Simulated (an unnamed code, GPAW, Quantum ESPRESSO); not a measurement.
# Monolayer T-TaSe2: surface electronic structure, part 7 of 8

Wanted: the bands by layer, the work function or ionisation potential, and valence spectra of monolayer T-TaSe2. The plain 1×1 cell leaves out the charge-density wave that the real sheet forms. Spin–orbit coupling is left out of the bands unless a step names it.

unnamed code, Quantum ESPRESSO 7.5 and GPAW 26.7.0; DFT, PBEsol, plane-wave PAW, default files, scalar-relativistic (the session's first sound run).

So far, work function, upper face (eV): step 3 (relaxation, PBEsol) 4.70; step 4 (layer-resolved bands, DOS and potential, PBEsol) 4.70; step 6 (Quantum ESPRESSO: planar potential) 4.70; step 9 (GPAW, plane waves, PBEsol, GPAW) 4.72.

## (10) GPAW with atomic orbitals

This step: DFT, PBEsol, PAW datasets of GPAW, numerical atomic orbitals (LCAO), scalar-relativistic (GPAW 26.7.0).

An atomic-orbital basis pays off in large cells; this run shows what it costs in accuracy.

Contents of run.py:

```python
import json
import numpy as np
from ase import Atoms
from ase.parallel import paropen
from gpaw import GPAW, PW, FermiDirac, Mixer, MixerDif, setup_paths

setup_paths.insert(0, '.')
atoms = Atoms(['Se', 'Ta', 'Se'],
              cell=[[3.492971, 0.0, 0.0], [-1.746485, 3.025002, 0.0], [0.0, 0.0, 18.269615]],
              scaled_positions=[[0.666667, 0.333333, 0.58885], [0.0, 0.0, 0.500003], [0.333333, 0.666667, 0.411157]],
              pbc=(True, True, True),
              magmoms=[0.0, -0.6, 0.0])
params = dict(mode='lcao',
              xc='PBEsol',
              kpts={'size': (12, 12, 1), 'gamma': True},
              occupations=FermiDirac(0.05),
              nbands=-8,
              maxiter=200,
              txt='gs.txt',
              basis='dzp',
              h=0.2,
              mixer=MixerDif(0.05, 8, 80))
atoms.calc = calc = GPAW(**params)
atoms.get_potential_energy()
ef = calc.get_fermi_level()
nk, ns = len(calc.get_ibz_k_points()), calc.get_number_of_spins()
out = dict(free=atoms.get_potential_energy(force_consistent=True), ef=ef, nel=calc.get_number_of_electrons(), cell=atoms.cell[:], frac=atoms.get_scaled_positions(wrap=False),
           eig=[[calc.get_eigenvalues(k, s) for k in range(nk)] for s in range(ns)], forces=atoms.get_forces(apply_constraint=False), moments=atoms.get_magnetic_moments())
out['v'] = calc.get_electrostatic_potential().mean(axis=(0, 1))
out['site_potential'] = calc.get_atomic_electrostatic_potentials()
dos = calc.dos(shift_fermi_level=False)
e = ef + np.arange(-30, 12, 0.05)
out['e'], out['dos'] = e - ef, dos.raw_dos(e, width=0.15)
kpts = [[0.333333, 0.333333, 0.0], [0.316667, 0.316667, 0.0], [0.3, 0.3, 0.0], [0.283333, 0.283333, 0.0], ..., [0.35, 0.3, 0.0]]  # list cut here
bands = calc.fixed_density(kpts=kpts, symmetry='off', txt='bands.txt')
out['band_e'] = [[bands.get_eigenvalues(k, s) for k in range(len(kpts))] for s in range(ns)]
bands.write('bands.gpw', mode='all')
with paropen('out.json', 'w') as f:
    json.dump(out, f, default=lambda a: a.tolist())
```

On the command line:

```
gpaw-setup -f PBEsol Se > setup.log
gpaw-setup -f PBEsol Ta > setup.log
OMP_NUM_THREADS=1 mpirun -n 4 gpaw python run.py > run.log
```

Numbers of over 12 decimals in the logs are rounded to 6 here.

The program printed:

```text
__  _  _
 | _ |_)|_||  |
 |__||  | ||/\| - 26.7.0

units:  Angstrom and eV
cores:  4
OpenMP: True

Versions:

Paths:

Git-hashes:

OMP_NUM_THREADS: 1

Environment variables:
  GPAW_CPUPY:          False
  GPAW_DEBUG:          False
  GPAW_MPI_BACKEND:    cgpaw
  GPAW_MPI_OPTIONS:    None
  GPAW_NO_C_EXTENSION: False
  GPAW_NO_GPU_MPI:     False
  GPAW_TRACE:          False
  GPAW_USE_GPUS:       False

Input parameters:
  mode=LCAO(),
  basis={'default': 'dzp'},
  h=0.2,
  kpts=MonkhorstPack(size=(12, 12, 1), gamma=True),
  maxiter=200,
  mixer=Pulay(name='pulay', nmaxold=8, beta=0.05, weight=80, sigma=0.015, g_ss=None),
  nbands=-8,
  occupations=Occupations(name='fermi-dirac', width=0.05, fixmagmom=False),
  xc=XC(name='PBEsol')

            Se

       Ta
         Se

Atoms  # Å, Bohr magnetons
|   | symbol |         x |        y |         z |    initial magnetic moments |
|---|--------|-----------|----------|-----------|-----------------------------|
| 0 |     Se |  1.746487 | 1.008333 | 10.758063 | ( 0.0000,  0.0000,  0.0000) |
| 1 |     Ta |  0.000000 | 0.000000 |  9.134862 | ( 0.0000,  0.0000, -0.6000) |
| 2 |     Se | -0.000001 | 2.016669 |  7.511680 | ( 0.0000,  0.0000,  0.0000) |

Unit cell  # Å
| periodic |         x |        y |         z |   lengths |     angles |
|----------|-----------|----------|-----------|-----------|------------|
|      yes |  3.492971 | 0.000000 |  0.000000 |  3.492971 |  90.000000 |
|      yes | -1.746485 | 3.025002 |  0.000000 |  3.492971 |  90.000000 |
|      yes |  0.000000 | 0.000000 | 18.269615 | 18.269615 | 119.999990 |

Number of symmetries: 1
Symmetry operations  # r_c * U_cc + t_c -> r_c
|   | kind |            matrix            |
|---|------|------------------------------|
| 0 |  E   |  1, 0, 0,  0, 1, 0,  0, 0, 1 |

BZ-sampling:
  Number of BZ points: 144
  Number of IBZ points: 74

  Monkhorst-Pack size: [12, 12, 1]
  Monkhorst-Pack shift: [0.041667, 0.041667, 0.0]

K-points  # in reciprocal-cell coordinates
|     |                                coordinates |     weight |
|-----|--------------------------------------------|------------|
|   0 | ( -0.00000000,  -0.00000000,   0.00000000) | 0.00694444 |
|   1 | ( -0.00000000,   0.08333333,   0.00000000) | 0.01388889 |
|   2 | ( -0.00000000,   0.16666667,   0.00000000) | 0.01388889 |
|   3 | ( -0.00000000,   0.25000000,   0.00000000) | 0.01388889 |
|   4 | ( -0.00000000,   0.33333333,   0.00000000) | 0.01388889 |
|   5 | ( -0.00000000,   0.41666667,   0.00000000) | 0.01388889 |
|   6 | ( -0.00000000,   0.50000000,   0.00000000) | 0.00694444 |
|   7 | (  0.08333333,  -0.41666667,   0.00000000) | 0.01388889 |
|   8 | (  0.08333333,  -0.33333333,   0.00000000) | 0.01388889 |
|   9 | (  0.08333333,  -0.25000000,   0.00000000) | 0.01388889 |
| ... |                                            |            |
|  73 | (  0.50000000,   0.50000000,   0.00000000) | 0.00694444 |

basis functions: 55
Spin-components: 2 (collinear spins)
Bands:           21
Projectors:      16
Spin-degeneracy: 1
Datatype:        <class 'complex'>

  Storage: CPU
  Wave functions: 2_735_040 bytes (683_760 per core)

Parallelization:
  kpt:    4
  domain: 1
  band:   1

Density:
  Valence electrons: 25.0
  Components: 2
  Grid points: [16 16 92]
  Charge: 0.0  # |e|

Potential:
  Grid points: [16 16 92]

species:
  Se:
    name:    Selenium
    Z:       34.0
    valence: 6
    core:    28
    charge:  0.0  # [|e|]
    compensation charges:
      type: gauss
      rc: 0.27  # [Å]
      lmax: 2
    cutoffs:
      filter: 1.77  # [Å]
      core: 2.67  # [Å]
    projectors
    | kind |    occ | energy [eV] | rcut [Å] |
    |------|--------|-------------|----------|
    |   4s |  2.000 |     -17.281 |    0.847 |
    |   4p |  4.000 |      -6.511 |    1.005 |
    |    s |        |       9.930 |    0.847 |
    |    p |        |      20.700 |    1.005 |
    |    d |        |       0.000 |    0.847 |

    LCAO basis set for Se:
      Name: dzp
      File: Se.dzp.basis.gz
      Number of radial functions: 5
      Number of spherical harmonics: 13
        l=0, rc=5.7344 Bohr: 4s-sz confined orbital
        l=1, rc=7.2656 Bohr: 4p-sz confined orbital
        l=0, rc=3.1875 Bohr: 4s-dz split-valence wave
        l=1, rc=4.2188 Bohr: 4p-dz split-valence wave
        l=2, rc=7.2656 Bohr: d-type Gaussian polarization
      Number of RI-basis functions 0

  Ta:
    name:    Tantalum
    Z:       73.0
    valence: 13
    core:    60
    charge:  0.0  # [|e|]
    compensation charges:
      type: gauss
      rc: 0.42  # [Å]
      lmax: 2
    cutoffs:
      filter: 2.36  # [Å]
      core: 3.45  # [Å]
    projectors
    | kind |    occ | energy [eV] | rcut [Å] |
    |------|--------|-------------|----------|
    |   5s |  2.000 |     -72.818 |    1.365 |
    |   6s |  2.000 |      -5.457 |    1.365 |
    |   5p |  6.000 |     -39.444 |    1.349 |
    |   6p |  0.000 |      -1.369 |    1.349 |
    |   5d |  3.000 |      -3.632 |    1.307 |
    |    d |        |      23.579 |    1.307 |

    LCAO basis set for Ta:
      Name: dzp
      File: Ta.dzp.basis.gz
      Number of radial functions: 11
      Number of spherical harmonics: 29
        l=0, rc=3.4531 Bohr: 5s-sz confined orbital
        l=0, rc=9.2500 Bohr: 6s-sz confined orbital
        l=1, rc=4.1562 Bohr: 5p-sz confined orbital
        l=1, rc=13.0938 Bohr: 6p-sz confined orbital
        l=2, rc=7.7188 Bohr: 5d-sz confined orbital
        l=0, rc=2.2031 Bohr: 5s-dz split-valence wave
        l=0, rc=5.5781 Bohr: 6s-dz split-valence wave
        l=1, rc=2.6094 Bohr: 5p-dz split-valence wave
        l=1, rc=8.1250 Bohr: 6p-dz split-valence wave
        l=2, rc=4.5156 Bohr: 5d-dz split-valence wave
        l=1, rc=9.2500 Bohr: p-type Gaussian polarization
      Number of RI-basis functions 0

Reference energy: -556162.803519  # eV

eigensolver:
  <gpaw.new.lcao.eigensolver.LCAOEigensolver object at 0x56791ad0e600>
density mixing:
  Pulay-Mixer
  Linear mixing parameters: 0.05
  Old densities: 8
  Fourier metric: weight=80, sigma=0.015

occupation numbers:
  Fermi-Dirac:
    width: 0.0500  # eV

FastPoissonSolver using
    Stencil: 8*3+1=25 point O(h^6) finite-difference Laplacian
    FFT axes: [np.int64(0), np.int64(1), np.int64(2)]
    FST axes: []

xc functional:
  name: PBEsol with 2 nearest neighbor stencil
interpolation: tri-quintic # 5. degree polynomial

            Se

       Ta
         Se

Atoms  # Å, Bohr magnetons
|   | symbol |         x |        y |         z |    initial magnetic moments |
[...]
|   4 | ( -0.00000000,   0.33333333,   0.00000000) | 0.01388889 |
|   5 | ( -0.00000000,   0.41666667,   0.00000000) | 0.01388889 |
|   6 | ( -0.00000000,   0.50000000,   0.00000000) | 0.00694444 |
|   7 | (  0.08333333,  -0.41666667,   0.00000000) | 0.01388889 |
|   8 | (  0.08333333,  -0.33333333,   0.00000000) | 0.01388889 |
|   9 | (  0.08333333,  -0.25000000,   0.00000000) | 0.01388889 |
| ... |                                            |            |
|  73 | (  0.50000000,   0.50000000,   0.00000000) | 0.00694444 |

basis functions: 55
Spin-components: 2 (collinear spins)
Bands:           21
Projectors:      16
Spin-degeneracy: 1
Datatype:        <class 'complex'>

  Storage: CPU
  Wave functions: 2_735_040 bytes (683_760 per core)

Parallelization:
  kpt:    4
  domain: 1
  band:   1

Density:
  Valence electrons: 25.0
  Components: 2
  Grid points: [16 16 92]
  Charge: 0.0  # |e|

Potential:
  Grid points: [16 16 92]

species:
  Se:
    name:    Selenium
    Z:       34.0
    valence: 6
    core:    28
    charge:  0.0  # [|e|]
    compensation charges:
      type: gauss
      rc: 0.27  # [Å]
      lmax: 2
    cutoffs:
      filter: 1.77  # [Å]
      core: 2.67  # [Å]
    projectors
    | kind |    occ | energy [eV] | rcut [Å] |
    |------|--------|-------------|----------|
    |   4s |  2.000 |     -17.281 |    0.847 |
    |   4p |  4.000 |      -6.511 |    1.005 |
    |    s |        |       9.930 |    0.847 |
    |    p |        |      20.700 |    1.005 |
    |    d |        |       0.000 |    0.847 |

    LCAO basis set for Se:
      Name: dzp
      File: Se.dzp.basis.gz
      Number of radial functions: 5
      Number of spherical harmonics: 13
        l=0, rc=5.7344 Bohr: 4s-sz confined orbital
        l=1, rc=7.2656 Bohr: 4p-sz confined orbital
        l=0, rc=3.1875 Bohr: 4s-dz split-valence wave
        l=1, rc=4.2188 Bohr: 4p-dz split-valence wave
        l=2, rc=7.2656 Bohr: d-type Gaussian polarization
      Number of RI-basis functions 0

  Ta:
    name:    Tantalum
    Z:       73.0
    valence: 13
    core:    60
    charge:  0.0  # [|e|]
    compensation charges:
      type: gauss
      rc: 0.42  # [Å]
      lmax: 2
    cutoffs:
      filter: 2.36  # [Å]
      core: 3.45  # [Å]
    projectors
    | kind |    occ | energy [eV] | rcut [Å] |
    |------|--------|-------------|----------|
    |   5s |  2.000 |     -72.818 |    1.365 |
    |   6s |  2.000 |      -5.457 |    1.365 |
    |   5p |  6.000 |     -39.444 |    1.349 |
    |   6p |  0.000 |      -1.369 |    1.349 |
    |   5d |  3.000 |      -3.632 |    1.307 |
    |    d |        |      23.579 |    1.307 |

    LCAO basis set for Ta:
      Name: dzp
      File: Ta.dzp.basis.gz
      Number of radial functions: 11
      Number of spherical harmonics: 29
        l=0, rc=3.4531 Bohr: 5s-sz confined orbital
        l=0, rc=9.2500 Bohr: 6s-sz confined orbital
        l=1, rc=4.1562 Bohr: 5p-sz confined orbital
        l=1, rc=13.0938 Bohr: 6p-sz confined orbital
        l=2, rc=7.7188 Bohr: 5d-sz confined orbital
        l=0, rc=2.2031 Bohr: 5s-dz split-valence wave
        l=0, rc=5.5781 Bohr: 6s-dz split-valence wave
        l=1, rc=2.6094 Bohr: 5p-dz split-valence wave
        l=1, rc=8.1250 Bohr: 6p-dz split-valence wave
        l=2, rc=4.5156 Bohr: 5d-dz split-valence wave
        l=1, rc=9.2500 Bohr: p-type Gaussian polarization
      Number of RI-basis functions 0

Reference energy: -556162.803519  # eV

eigensolver:
  <gpaw.new.lcao.eigensolver.LCAOEigensolver object at 0x56791aa268d0>
density mixing:
  Pulay-Mixer
  Linear mixing parameters: 0.05
  Old densities: 8
  Fourier metric: weight=80, sigma=0.015

occupation numbers:
  Fermi-Dirac:
    width: 0.0500  # eV

FastPoissonSolver using
    Stencil: 8*3+1=25 point O(h^6) finite-difference Laplacian
    FFT axes: [np.int64(0), np.int64(1), np.int64(2)]
    FST axes: []

xc functional:
  name: PBEsol with 2 nearest neighbor stencil
interpolation: tri-quintic # 5. degree polynomial

convergence criteria:
- Maximum [total energy] change in last 3 cyles: 0.0005 eV / valence electron
- Maximum integral of absolute [dens]ity change: 0.0001 electrons / valence electron
- Maximum integral of absolute [eigenst]ate change: 4e-08 eV^2 / valence electron
maximum number of iterations: 200

SCF iterations
|iter     |      energy | eigst |  dens |  magmom |
|---------|-------------|-------|-------|---------|
|iter:   1|  -19.944419 |      c|       |  -0.5946|
|iter:   2|  -19.924047 |      c| -1.19 |  -0.5731|
|iter:   3|  -19.856634 |      c| -1.22 |  -0.4342|
|iter:   4|  -19.844009 |      c| -1.41 |  -0.2787|
|iter:   5|  -19.879351 |      c| -1.71 |  -0.1899|
|iter:   6|  -19.846033 |      c| -1.66 |  -0.1357|
|iter:   7|  -19.842434 |      c| -1.99 |  -0.1110|
|iter:   8|  -19.842563c|      c| -2.25 |  -0.0793|
|iter:   9|  -19.842686c|      c| -2.57 |  -0.0737|
|iter:  10|  -19.843475c|      c| -2.60 |  -0.0173|
|iter:  11|  -19.843492c|      c| -3.00 |  -0.0142|
|iter:  12|  -19.843507c|      c| -3.08 |  -0.0112|
|iter:  13|  -19.843535c|      c| -3.26 |  -0.0006|
|iter:  14|  -19.843533c|      c| -4.03c|  -0.0013|

Converged in 14 steps
Energy contributions relative to reference atoms: (reference = -556162.803519)

Energy contributions:
  Kinetic:          31.694168
  Coulomb:         -32.365129
  Zero:              0.198272
  External:          0.000000
  Xc:              -19.364801
  Entropy:          -0.012086
  Spinorbit:         0.000000
  ----------------------------
  Free energy:     -19.849576
  Extrapolated:    -19.843533

dipole moment: (-6.268368, -10.857140, -0.000000)  # |e|*Ang

Total magnetic moment: (0.000000, 0.000000, -0.001265)

Local magnetic moments
|        x |        y |         z |
|----------|----------|-----------|
| 0.000000 | 0.000000 |  0.000377 |  # Se   0
| 0.000000 | 0.000000 | -0.001536 |  # Ta   1
| 0.000000 | 0.000000 |  0.000377 |  # Se   2

Fermi level: -0.395
Eigenvalues  # (at kpt = [-0.000, -0.000, 0.000])
| band index |      eig [eV] | occ [0-1] |      eig [eV] | occ [0-1] |
|------------|---------------|-----------|---------------|-----------|
|          0 |       -69.010 |     1.000 |       -69.011 |     1.000 |
|        ... |               |           |               |           |
|          4 |       -15.118 |     1.000 |       -15.118 |     1.000 |
|          5 |       -13.913 |     1.000 |       -13.913 |     1.000 |
|          6 |        -6.450 |     1.000 |        -6.450 |     1.000 |
|          7 |        -3.720 |     1.000 |        -3.720 |     1.000 |
|          8 |        -3.719 |     1.000 |        -3.719 |     1.000 |
|          9 |        -2.763 |     1.000 |        -2.763 |     1.000 |
|         10 |        -0.489 |     0.868 |        -0.488 |     0.867 |
|         11 |        -0.488 |     0.865 |        -0.487 |     0.864 |
|         12 |        -0.317 |     0.176 |        -0.319 |     0.181 |
|         13 |        -0.317 |     0.176 |        -0.319 |     0.180 |
|         14 |        -0.110 |     0.003 |        -0.112 |     0.003 |
|         15 |         3.726 |     0.000 |         3.726 |     0.000 |
|         16 |         3.727 |     0.000 |         3.727 |     0.000 |
|         17 |         4.609 |     0.000 |         4.608 |     0.000 |
|         18 |         5.436 |     0.000 |         5.435 |     0.000 |
|         19 |         6.198 |     0.000 |         6.197 |     0.000 |
|         20 |         9.389 |     0.000 |         9.389 |     0.000 |

No gap
No difference between direct/indirect transitions

Forces  # eV/Ang
|        x |        y |        z |
|----------|----------|----------|
|  0.00021 | -0.00013 |  0.29746 |  # Se   0
|  0.00000 | -0.00000 |  0.00023 |  # Ta   1
| -0.00021 |  0.00013 | -0.29739 |  # Se   2

```

This step gave:

| Quantity | Value |
| --- | --- |
| free energy | -19.85 eV |
| Fermi energy | -0.3945 eV |
| site moments | 0, -0.002, 0 μB |
| work function, upper face | 4.674 eV |
| work function, lower face | 4.674 eV |
| DOS at the Fermi level | 1.486 states/eV/cell |

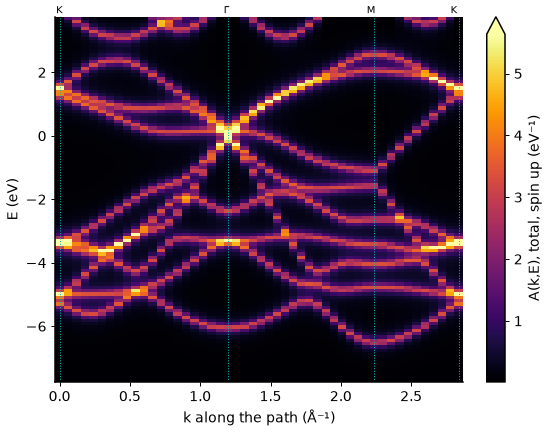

A(k,E), total, spin up over k along the path and E. Zero: Fermi level.

Peaks of A(k,E) at the labelled points: for each region the eleven nearest the zero at most, each over 6 % of that point's highest, and the highest may be left out; weight and spread sum the levels within three half widths or 0.3 eV, so near peaks share levels. Peaks of the spectral function, the first 40 of 54 rows:

```
point  weight on  E (eV)  A (1/eV)  weight near the peak  rms spread of levels (eV)
    K      total   -5.28     7.713                     6                      0.142
    K      total      -5     13.32                     6                      0.142
    K      total   -3.38     18.99                     6                      0.008
    K      total    1.28     8.318                     6                      0.114
    K      total     1.5     13.68                     6                      0.114
    K        top   -5.28     2.451                 1.796                      0.144
    K        top      -5     3.849                 1.796                      0.144
    K        top   -3.38     6.074                 1.925                      0.008
    K        top     1.5     2.427                 0.869                      0.084
    K     middle   -5.28      0.79                 0.853                      0.121
    K     middle   -4.98     2.213                 0.678                          0
    K     middle   -3.38     3.609                 1.131                      0.003
    K     middle    1.28      4.94                 3.112                      0.119
    K     middle     1.5     6.434                 3.112                      0.119
    Γ      total   -6.06     6.382                     2                          0
    Γ      total   -3.32      12.8                     4                          0
    Γ      total   -2.36     6.514                     2                          0
    Γ      total   -0.08     16.68                     8                      0.085
    Γ      total    0.06     17.28                    10                      0.139
    Γ        top   -6.06     1.519                 0.476                          0
    Γ        top   -3.32     2.419                 0.752                          0
    Γ        top   -2.36     2.091                 0.649                          0
    Γ        top    -0.1     5.477                 1.945                      0.064
    Γ        top    0.28     2.121                 0.824                      0.102
    Γ     middle   -6.06       2.6                 0.816                          0
    Γ     middle   -3.32     4.764                 1.495                          0
    Γ     middle   -2.36     0.709                 0.204                          0
    Γ     middle    0.08     6.792                 2.509                      0.083
    M      total    -6.5     6.386                     2                          0
    M      total   -4.76     6.546                     2                          0
    M      total   -4.04      6.66                     2                          0
    M      total   -3.44     6.682                     2                          0
    M      total   -2.62      6.55                     2                          0
    M      total   -1.58     6.716                     2                          0
    M      total   -1.08     6.673                     2                      0.001
    M      total    2.06     6.613                     2                      0.001
    M      total    2.58     6.554                     2                      0.001
    M        top    -6.5     1.775                 0.556                          0
    M        top   -4.76     2.383                 0.734                          0
    M        top   -4.04     1.757                 0.523                          0
```

(Part 7 of 8 ends here.)

[Logs are printed without paths, hosts, clocks, repeated set-up lines and the standing remarks that a program may print on its own settings, such as how far it seeks lower states.]

[Hosts, paths, dates, database ids (printed as entryN), source tags and the programs' standing remarks are cut or masked in the printed files.]

[Maps of the electrostatic potential energy from the unnamed code leave out the sawtooth potential of an applied field or a dipole correction, so their vacuum need not be flat; work functions include it.]
